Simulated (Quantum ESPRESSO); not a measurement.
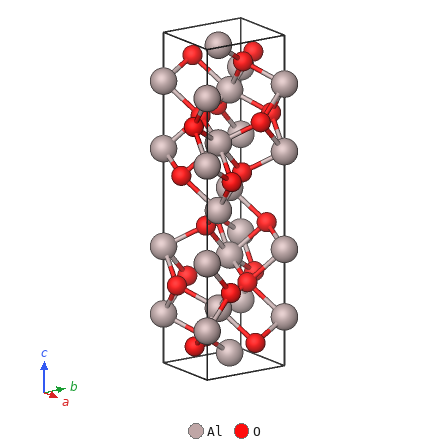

System: Al₂O₃, space group R-3c (No. 167). The picture shows the conventional cell.

Starting cell:
```
CELL_PARAMETERS angstrom
2.38025 1.37424 4.33187
-2.38025 1.37424 4.33187
0.00000 -2.74848 4.33187
ATOMIC_POSITIONS crystal
Al 0.85216 0.85216 0.85216
Al 0.64784 0.64784 0.64784
Al 0.14784 0.14784 0.14784
Al 0.35216 0.35216 0.35216
O 0.05668 0.75000 0.44332
O 0.75000 0.44332 0.05668
O 0.44332 0.05668 0.75000
O 0.94332 0.25000 0.55668
O 0.25000 0.55668 0.94332
O 0.55668 0.94332 0.25000
```

How it was computed, with Quantum ESPRESSO 7.5: plane-wave DFT, no spin polarisation; energies at scaled volumes of the given cell, shape and fractions fixed, counted from the fit's minimum, third-order Birch-Murnaghan fit. Level: PBEsol with D4.

```tsv
setting	value
k mesh	5×5×5
occupations	Fermi–Dirac
smearing width	0.05 eV
potentials	PseudoDojo 0.4.1 SR PBEsol standard
wave cutoff	1143 eV
density cutoff	4572 eV
```

What does the calculation give for the energy against volume? The volume takes the values 7.9917, 8.1617, 8.3318, 8.5018, 8.6718, 8.8419, 9.0119 Å³/atom.

A third-order Birch–Murnaghan fit gives V0 = 8.43 Å³/atom, B0 = 250 GPa and B′ = 4.0. The energy is 19.80 meV/atom at volume 7.9917 Å³/atom and 27.73 meV/atom at 9.0119 Å³/atom; the lowest computed point is at volume 8.5018 Å³/atom (0.43 meV/atom).

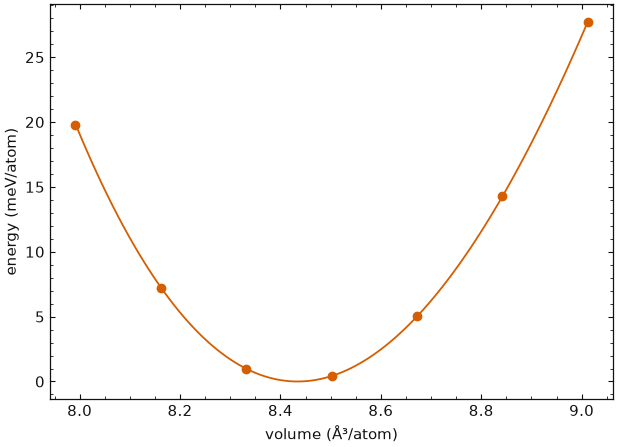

Caveats: shape and atomic fractions are frozen while scaling, which makes layered, chain and framework solids too stiff.

Time and hardware: the PBEsol+D4 equation of state behind this (10 atoms in its input) took 13 min (wall time) on one thread of Intel Xeon at 2.8 GHz (Skylake/Cascade Lake). The host was shared with other jobs.
